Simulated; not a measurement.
# Phonons of NaBi

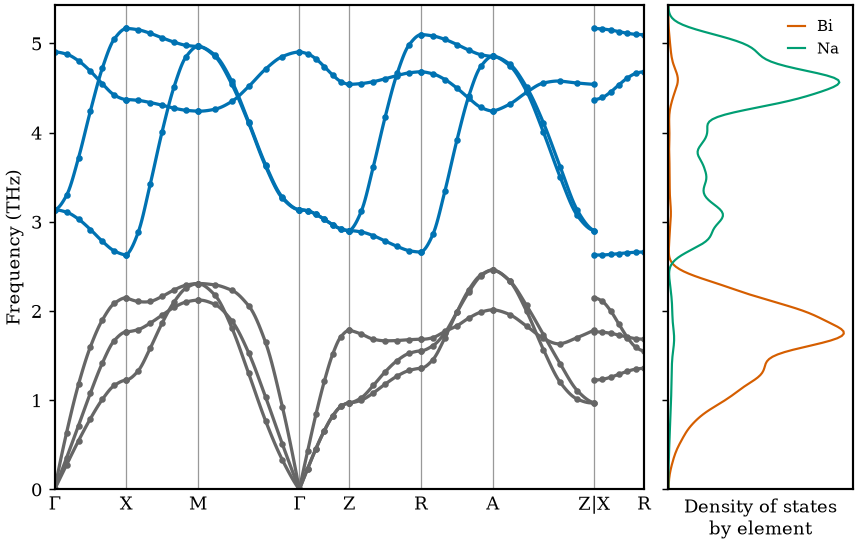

NaBi in the tetragonal space group P4/mmm, with a = 3.382 Å and c = 4.841 Å. The phonons were computed with PBEsol from force constants that density-functional perturbation theory gave on 3 × 3 × 2 wavevectors (a plane-wave cutoff of 420 eV and 9 × 9 × 6 k-points), at the computed lattice constants. Acoustic and optical branches have colours of their own. The density of states beside it is slightly smoothed. Dots mark the points of the path between which the lines are smooth curves.

With two atoms in the primitive cell there are six branches, three of them acoustic. On the lines shown the spectrum ends at 5.17 THz, at X. In the lowest 30 % of the frequency range Bi has 96 % of the density of states, in the highest quarter Na has 96 %. Half of the modes lie below 2.55 THz. Next to Γ, towards X, the slopes of the three acoustic branches are 1.1, 1.4 and 2.6 km/s; these are the speeds of sound in that direction. At 300 K the thermal energy kT corresponds to 6.25 THz; the harmonic heat capacity then reaches 98 % of the classical 3R per mole of atoms.

| point | frequencies (THz) |
| --- | --- |
| Γ | 0.00 (3×), 3.14 (2×), 4.90 |
| X | 1.23, 1.77, 2.15, 2.63, 4.37, 5.17 |
| M | 2.12, 2.31 (2×), 4.24, 4.97 (2×) |
| Z | 0.97 (2×), 1.79, 2.90 (2×), 4.54 |
| R | 1.36, 1.55, 1.68, 2.66, 4.68, 5.10 |
| A | 2.01, 2.46 (2×), 4.24, 4.86 (2×) |

Measured cost: 16 s on 1 × NVIDIA GB200 (shared by up to 2 runs) with 16 threads of Arm Neoverse V2, shared host (DFPT phonons and electron-phonon coupling, PBEsol, NaBi, 2 atoms, k-mesh 9×9×6, cutoff 420 eV, q-mesh 3×3×2, dense mesh 12×12×8).
